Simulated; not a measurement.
# The crystal structure of YAu

YAu in the orthorhombic space group Cmcm, with a = 3.690 Å, b = 10.845 Å and c = 4.610 Å. This is the relaxed structure, by PBEsol.

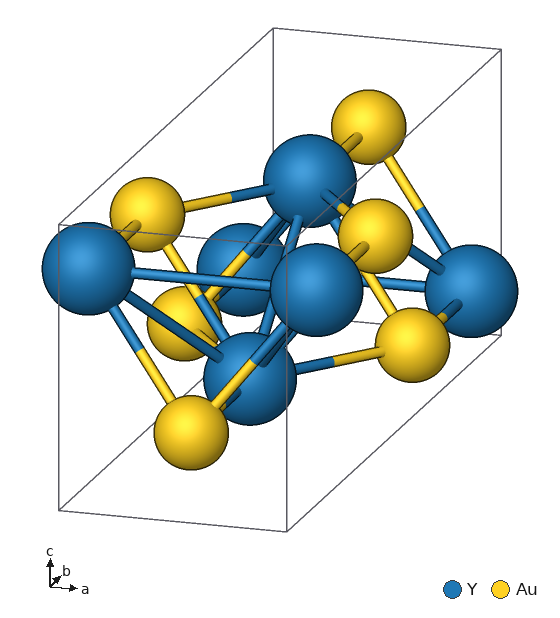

An atom on a face belongs half to this cell, one on an edge a quarter and one at a corner an eighth, since the neighbouring cells share it. That gives:

```
element      place  drawn  share of each  atoms
      Y  on a face      4            1/2      2
      Y     inside      2              1      2
     Au  on a face      4            1/2      2
     Au     inside      2              1      2
```

So the cell holds 4 Y and 4 Au, which is four formula units of YAu.

Its volume is 184.47 Å³ and the atoms in it weigh 1143.49 u, so the density is 1143.49 × 1.6605 / 184.47 = 10.29 g/cm³.

The structure is taken as given: this run doesn't tell whether it is the form that the compound takes at room conditions.

Cost of the run (cell relaxation, PBEsol, YAu, 4 atoms, k-mesh 11×11×8, cutoff 420 eV): 1.7 min of wall time on 1 thread of Arm Neoverse V2, shared host.
